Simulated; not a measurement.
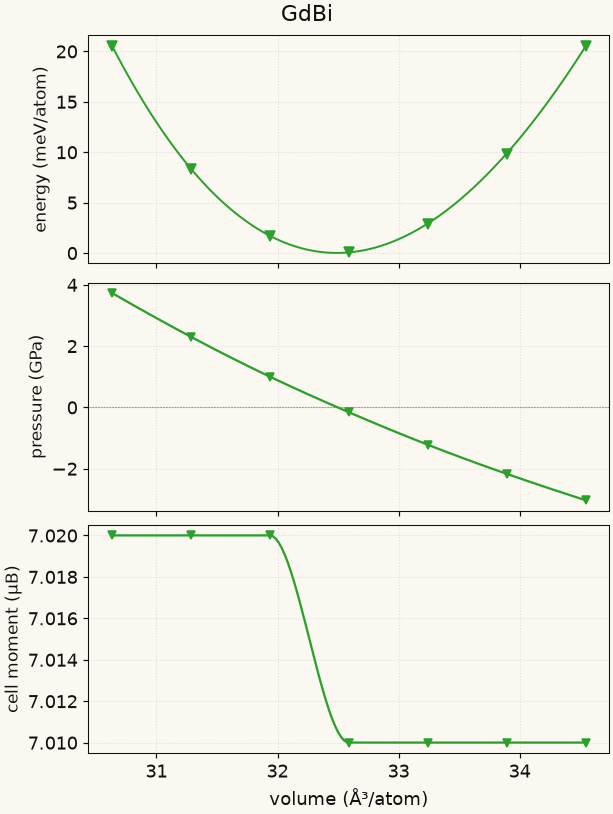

The plot gives the computed energy, pressure and cell moment against volume for GdBi, space group Fm-3m (No. 225).

Cell as given: a = 4.517 Å, b = 4.517 Å, c = 4.517 Å, α = 60.00°, β = 60.00°, γ = 60.00°; 2 atoms.

How it was computed, with an electronic-structure code: all-electron LAPW DFT, collinear spins; energies at scaled volumes of the given cell, shape and fractions fixed, counted from the fit's minimum, third-order Birch-Murnaghan fit. Level: r2SCAN, collinear spin, no spin-orbit coupling.

k mesh 7×7×7; occupations Fermi–Dirac; smearing width 0.05 eV; potentials all electron LAPW, scalar relativistic; program settings basis error eV/atom 0.001.

Question: Give the fitted equation-of-state parameters.

Answer: A third-order Birch–Murnaghan fit gives V0 = 32.49 Å³/atom, B0 = 56.1 GPa and B′ = 4.1.

Question: How does the pressure vary with volume?

Answer: It falls from 3.73 GPa at volume 30.63 Å³/atom to −3.03 GPa at 34.54 Å³/atom, and changes sign near 32.50 Å³/atom.

Question: Read off the course of the cell moment.

Answer: It stays at about 7.01 μB.

Keep in mind: spin-orbit coupling left out, heavy elements.

The r2SCAN equation of state behind this (2 atoms in its input) took 4 min of wall time on 2 threads of Arm Neoverse V1. The host was shared with other jobs. The program was a development build.
